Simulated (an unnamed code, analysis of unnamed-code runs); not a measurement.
# The substitutional impurity In_Si in SiC (F-43m) at charge 0, part 2 of 2

Wanted: the geometry of In_Si at charge 0 in SiC (F-43m), and the states that it brings. We take a cell of 54 host atoms with 1 Si taken out and 1 In put in.

unnamed code; plane-wave PAW DFT, PBE; relaxation and single points of a defect supercell.

So far: The starting structure; Geometry, PBE.

## 2. Geometry, PBE (continued)

Level of this step: plane-wave PAW DFT, PBE; relaxation of all atoms of a defect supercell; PAW set soft_1 (unnamed code).

The steps of the relaxation:

```tsv
step	energy less that of the first step (eV)	largest force component (eV/Å)
1	0.0000	6.4286
2	-3.8670	1.6951
3	-4.6128	0.1666
4	-4.6228	0.1888
5	-4.6287	0.1799
6	-4.6336	0.0906
7	-4.6337	0.1241
8	-4.6360	0.0483
9	-4.6367	0.0106
10	-4.6367	0.0045
```

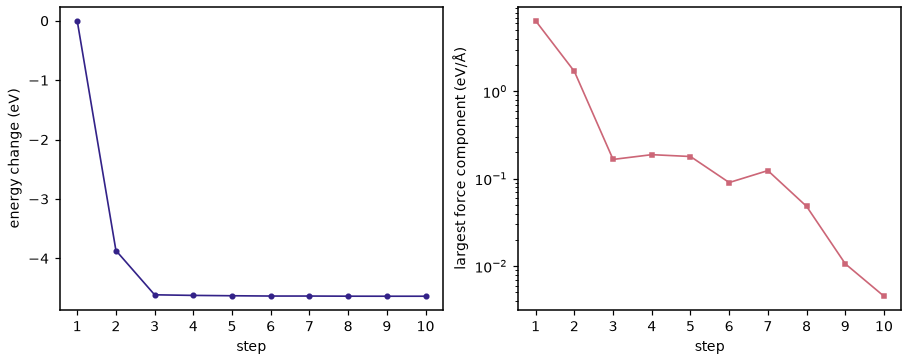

Energy and largest force along the relaxation.

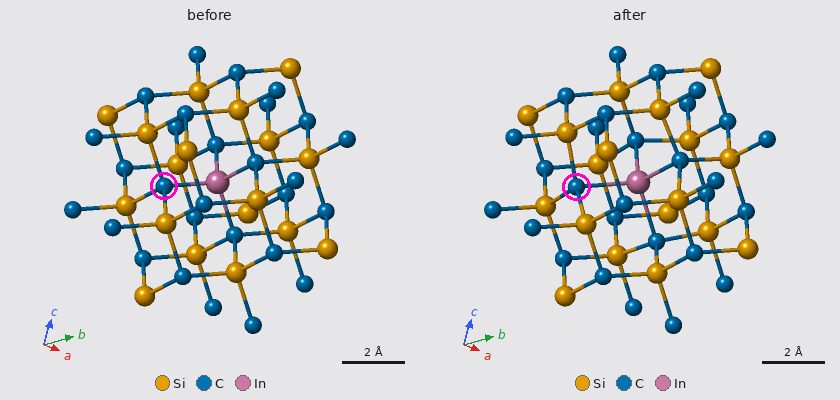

Before and after: the atoms that start within 5 Å of the centre. C30, which moves most, is ringed if it is among them.

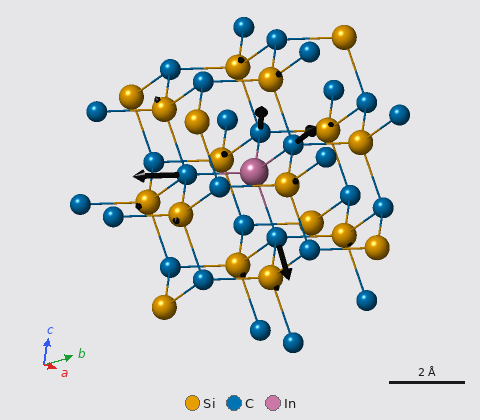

Displacements in the relaxation from the typed sites near the centre, exaggerated, the mean shift taken out; the longest in the cell stands for 0.29 Å.

The atoms that moved most (Å, from the sites as typed, ahead of the random displacement, the mean shift of all atoms taken out):

```tsv
atom	dx	dy	dz	length
C30	-0.167	0.167	-0.167	0.289
C36	0.125	0.140	0.125	0.225
C18	0.124	-0.124	-0.139	0.224
C34	-0.139	-0.124	0.124	0.224
Si47	-0.024	0.024	0.012	0.036
Si25	0.012	0.024	-0.024	0.036
Si29	-0.024	-0.012	-0.024	0.036
Si31	0.023	0.014	0.019	0.032
```

The largest force component ends at 0.0045 eV/Å, within the tolerance of 0.01 eV/Å. The energy fell by 4.64 eV, counted from the randomly displaced start.

Neighbours of In35 at the end:

```tsv
atom	distance (Å)
C34	2.115
C18	2.115
C36	2.116
C30	2.200
Si23	3.101
Si21	3.101
Si5	3.101
Si51	3.122
Si13	3.122
Si53	3.122
Si33	3.122
Si31	3.122
Si17	3.122
Si29	3.142
Si25	3.142
Si47	3.142
```

## 3. Levels and charges at this geometry

Defect states can disperse in a cell of this size, so the energy is taken again at a 2×2×2 shifted mesh, on the relaxed structure. This run also reports how far each state near the gap is spread, and the spin density at the nuclei.

The sampling is now a 2×2×2 shifted mesh.

Input file q0_M1.point/input.yaml:

```yaml
crystal:
  checkpoint: "../q0_M1.relax_smeared.run"
  host: checkpoint
basis:
  ecutwfc: 420
  xc_grid: 2
hamiltonian:
  xc: pbe
  pseudopotentials: { kind: paw, paw: { folder: soft_1 } }
kpoints:
  mp_grid: { grid: [2, 2, 2], shift: [0.5, 0.5, 0.5] }
magnetization:
  spin_polarized: true
  initial_magnetization: 1
  spin_locking: { lock_magnetization: hard }
scf:
  occupations: { method: fermi_dirac, width: 0.01 }
  max_iter: 60
output:
  forces: true
  eigenvalues: true
  charged_corrections:
    epsilon: 7.06
    static_epsilon: 10.43
    defect_position: [0.333333, 0.666667, 0.666667]
  eigenstates: { localisation: true }
  populations: true
  efg: {}
checkpoint:
  read: "../q0_M1.relax_smeared.run"
  write: "../q0_M1.point.run"
  compress: false
  write_wavefunctions: false
  write_every: 100000
```

The run is started by

```console
$ dft run input.yaml --threads 4 --pin off --max-ram 7536MiB --backend cpu --events-out ev --progress --plain --runs-dir out
```

Numbers of over 12 decimals in the logs are rounded to 6 here.

The program printed:

```text
[...]
Warning: the atoms were moved onto the symmetric positions of the space group found under crystal.symmetry.tolerance 1.0e-5 (fractional; [...]
Warning: checkpoint.read: the run can stay near the saved state's solution: 48 site(s) moved relative to the saved geometry (max |Δs| = 7.743e-6 fractional); [...]
crystal.checkpoint: the structure is that of <dir>, a `relax` run, at its step 10: its result, under pbe at a charge of 0 e; 54 atoms read, 0 with a starting moment; crystal.structure_sha256 for this input is
In: output.efg is read without spin–orbit coupling, which moves field gradients at and beside such atoms by some per cent and up to a factor of two; PAW files take it under magnetization.noncollinear and magnetization.spin_orbit
[...]
Crystal: 54 atoms, lattice volume = 566.950 Å³
Basis set: ecut = 420 eV, 11017 PW (Γ), exchange–correlation on 128×128×128 points (8 copies of the dense FFT grid, shifted against one another)
Bands: 167, of which v1, the nominal top of the filled ones, is band 113 counted from 1 (112 counted from 0)
Symmetry: 2 space group operations
[...]
k-points: 3 of 8 (time reversal used)
[...]
Starting moments: Σ|m| = 1 μB on 54 of 54 sites; this step starts from the density that it was given
[...]
iter 1 solved again at ethr=4.59e-4 eV; its pass at ethr=3.10e-3 eV (dr2=1.03e0 eV) is discarded
[...]
SCF iter   9: F=-28910.807823 eV  HF=-28910.807823 eV  |F-HF|=2.10e-9  |Δ(HF+E_count)|=   1.34e-8  Δρ=4.25e-7 (↑3.62e-7 ↓4.25e-7)  dr2=3.96e-9  dr2_m=9.79e-11  M=1.000 μB ∫|m|=1.067 μB  ethr=1.40e-11  ⟨swp⟩=3.5  Hψ=2327  notcnv=0
SCF 1 converged in 9 iterations: F = -28910.807823 eV  dr2 = 3.96e-9
[...]
SCF converged after 9 iterations
[...]
Magnetization: 1.0000 μB (113.0000 up, 112.0000 down)
Absolute magnetization: 1.0696 μB (∫|ρ↑−ρ↓|, with the PAW one-centre terms)
[...]
Per-site moments (μB) at R_I (Å): [(7.700099154871308e-5, 0.781586), (0.00348221, 0.781469), (-1.7602196452339803e-5, 0.781591), [... 51 left out ...]
Free energy (F): -28910.807823 eV
[...]
Internal energy: -28910.807779 eV  (E = F + TS)
E sigma→0 (E₀):  -28910.807801 eV
Entropy (-TS):   -0.000045 eV (-0.001 meV/atom)
Fermi energy:    9.732213 (↑ 10.590616, ↓ 9.732213) eV
[...]
--- Forces (eV/Å), atoms counted from 1 ---
  atom   1  Si    -0.01084971    -0.02622905     0.02934637
  atom   2  C      0.01369051     0.01659417    -0.03794968
  [... 2 atoms left out ...]
  atom   5  Si     0.02900513     0.03960566     0.13292782
  [... 11 atoms left out ...]
  atom  17  Si    -0.26252207     0.03255246    -0.10523210
  atom  18  C      0.01586307    -0.16327974     0.13875914
  [... 2 atoms left out ...]
  atom  21  Si     0.13292782     0.03960566     0.02900513
  [... 8 atoms left out ...]
  atom  30  C      0.34950480    -0.50995326     0.34950480
  [... 2 atoms left out ...]
  atom  33  Si    -0.10523210     0.03255246    -0.26252207
  atom  34  C      0.13875914    -0.16327974     0.01586307
  atom  35  In    -0.15299081     0.55088547    -0.15299081
  atom  36  C     -0.11282182    -0.40169754    -0.11282182
  [... 14 atoms left out ...]
  atom  51  Si    -0.04428956     0.43017933    -0.03979377
  [... 3 atoms left out ...]
  max |Σ_I F_I| component: 2.18e-5 eV/Å
--- PAW observables at the nuclei: V_zz in 10²¹ V/m², potentials from the cell's mean, atoms counted from 1 ---
  [... 8 lines on atoms farther from the defect left out ...]
  atom   5  Si V_zz =    -0.962489   η = 0.2436   by run symmetry: allowed
            electrostatic potential = -1362.226581 V   contact ρ = 12872.791527 e/Å³   contact ρ_s (e/Å³): all electrons -0.069230, valence -0.066643
  [... 22 lines on atoms farther from the defect left out ...]
  atom  17  Si V_zz =    +1.228297   η = 0.4679   by run symmetry: allowed
[...]
atom  18  C  V_zz =    +0.908839   η = 0.3233   by run symmetry: allowed
[...]
atom  21  Si V_zz =    -0.962489   η = 0.2436   by run symmetry: allowed
[...]
atom  30  C  V_zz =    +1.896339   η = 0.1685   by run symmetry: allowed
[...]
atom  33  Si V_zz =    +1.228297   η = 0.4679   by run symmetry: allowed
[...]
atom  34  C  V_zz =    +0.908839   η = 0.3233   by run symmetry: allowed
[...]
atom  35  In V_zz =   +11.664205   η = 0.6139   by run symmetry: allowed
[...]
atom  36  C  V_zz =    +0.227468   η = 0.3782   by run symmetry: allowed
[...]
atom  51  Si V_zz =    +1.149063   η = 0.6997   by run symmetry: allowed
[...]
--- Band table (eV; the first three rows and the last of 6) ---
[...]
[... further k-points left out ...]
--- Löwdin populations: 54 sites ---
  site symbol       q [e]    m [muB]
     0     Si      3.0077    -0.0004
     1      C      4.9162     0.0057
  [... 2 atoms left out ...]
     4     Si      2.9933    -0.0020
  [... 11 atoms left out ...]
    16     Si      2.9869    -0.0048
    17      C      4.9251     0.1309
  [... 2 atoms left out ...]
    20     Si      2.9933    -0.0020
  [... 8 atoms left out ...]
    29      C      4.8681     0.2572
  [... 2 atoms left out ...]
    32     Si      2.9869    -0.0048
    33      C      4.9251     0.1309
    34     In     12.2823     0.0579
    35      C      4.9551     0.0327
  [... 14 atoms left out ...]
    50     Si      2.9856    -0.0036
  [... 3 atoms left out ...]
  spilling = 0.009091 (of n_electrons = 225.000000)
```

Wall time 53 s (4 threads of Arm Neoverse V1, shared host); peak memory 2.2 GiB; 3.3 min of CPU time.

Under PBE at a 2×2×2 shifted mesh the largest force component on this structure is 0.55 eV/Å, so it isn't at rest in these settings.

States next to the filling edge at the first k-point, on the run's own zero (eigenstates.tsv). The participation number counts the atoms that a state is spread over, of 54; bands count from 0.

```tsv
spin	band	energy (eV)	occupation	participation	largest share on	share
down	105	8.717	1.00	36.4	C26	0.04
down	106	8.836	1.00	34.8	C12	0.05
down	107	8.867	1.00	34.3	C16	0.06
down	108	9.216	1.00	31.6	C10	0.06
down	109	9.247	1.00	32.1	C10	0.06
down	110	9.354	1.00	9.3	C36	0.27
down	111	9.806	0.00	11.6	C18	0.18
down	112	9.989	0.00	9.3	C30	0.27
down	113	12.032	0.00	49.2	Si37	0.03
down	114	12.060	0.00	48.5	Si9	0.03
down	115	12.062	0.00	49.2	Si9	0.03
up	107	8.834	1.00	33.5	C16	0.07
up	108	9.174	1.00	30.3	C10	0.06
up	109	9.188	1.00	30.0	C30	0.07
up	110	9.298	1.00	9.2	C36	0.27
up	111	9.661	1.00	14.2	C18	0.15
up	112	9.716	1.00	13.0	C30	0.21
up	113	12.026	0.00	49.2	Si37	0.03
up	114	12.055	0.00	48.5	Si9	0.03
up	115	12.056	0.00	49.3	Si9	0.03
up	116	12.768	0.00	47.7	Si29	0.04
up	117	12.777	0.00	48.2	Si15	0.03
```

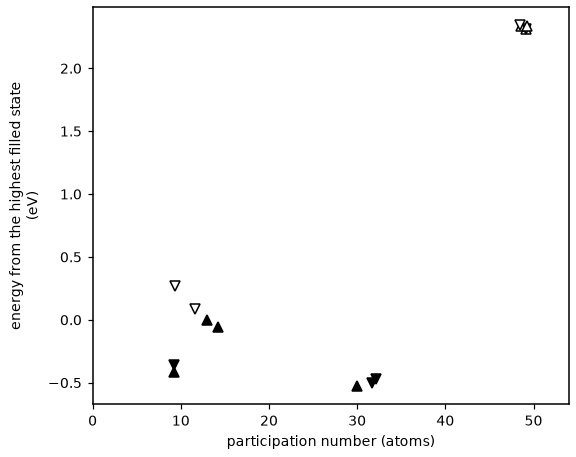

States next to the filling edge at the first k-point: energy against spread. Filled marks are occupied, open marks empty; triangles up and down are the spins.

Valence electrons by atom (Löwdin), nearest atoms first, with the excess over far atoms of the same element, which can also hold differences between inequivalent host sites (the log counts sites from 0):

```tsv
atom	distance from the centre (Å)	electrons	excess
In35	0.02	12.282	-
C34	2.12	4.925	0.010
C18	2.12	4.925	0.010
C36	2.13	4.955	0.040
C30	2.18	4.868	-0.047
Si21	3.12	2.993	-0.010
Si33	3.12	2.987	-0.017
Si51	3.12	2.986	-0.018
```

The largest moments in the atoms' spheres: C30 0.15, C34 0.08, C18 0.08, C42 0.06, C20 0.06, C24 0.03 μB.

Isotropic hyperfine couplings from the contact spin densities (Fermi contact term with core polarisation, no dipolar part), the largest:

```tsv
atom	isotope	distance from the centre (Å)	contact spin density (e/Å³)	A (MHz)
In35	115In	0.02	-1.15	-168.3
C30	13C	2.18	0.133	22.2
Si25	29Si	3.13	-0.111	14.7
Si47	29Si	3.12	-0.111	14.7
Si29	29Si	3.12	-0.0899	11.8
Si5	29Si	3.12	-0.0692	9.1
Si21	29Si	3.12	-0.0692	9.1
C18	13C	2.12	0.0463	7.7
C34	13C	2.12	0.0463	7.7
Si13	29Si	3.13	-0.0568	7.5
```

From the caveats of place-levels on the PBE run of this state at a 2×2×2 shifted mesh, each cut to its opening words:

- charge 0 (1 μB): its alignment with the host at atomic sites is doubtful: the mean over the far sites moves by +0.1167 eV from their farther parts to their nearer, more than [...]

## 4. Outcome

- charge: 0
- total moment: 1.00 μB, locked in the input
- energy gained in the first finished relaxation of this state as set up: 4.64 eV, from the randomly displaced start
- largest displacement from the ideal sites: 0.29 Å
- neighbours of In35: C 2.12, C 2.12, C 2.12, C 2.20, Si 3.10, Si 3.10, Si 3.10, Si 3.12, Si 3.12, Si 3.12, Si 3.12, Si 3.12, Si 3.12, Si 3.14 Å
- move of In35 off its site: 0.01 Å
- states at the filling edge: highest filled above lowest empty
- largest moment in an atom's sphere: 0.15 μB on C30

**Reading.** At charge 0 the cell relaxes by 4.64 eV from its start (a figure that depends in part on that start) in its first finished relaxation; after the last one (PBE) atoms stand up to 0.29 Å from the ideal sites. place-levels (PBE) holds charge 0 at 1 μB, and puts (+1/0) at 0.00 eV (with band filling) above the valence top, with a gap of 1.37 eV. The energy fell by 4.637 eV from the randomly displaced start; against the sites as typed, C30 ends farthest off, by 0.29 Å, once the mean shift is taken out. Under PBE at a 2×2×2 shifted mesh, the highest filled level lies above the lowest empty one, over k-points or spin channels, under a smearing of 0.01 eV. Keep in mind: PBE makes the gap too small and tends to spread out bound carriers; spin–orbit coupling, which can matter with heavy atoms, is left out; force components of up to 0.55 eV/Å remain in a run at the final settings.

[Logs are printed without paths, hosts, clocks, repeated set-up lines and the standing remarks that a program may print on its own settings, such as how far it seeks lower states.]

[Hosts, paths, dates, database ids (printed as entryN), source tags and the programs' standing remarks are cut or masked in the printed files.]

[A defect's name tells the site on which it was built; relaxed atoms can leave that site.]

[For some hosts the program warned that the k-mesh of the response run may be too coarse for force constants and the static dielectric constant; such warnings are not shown here.]
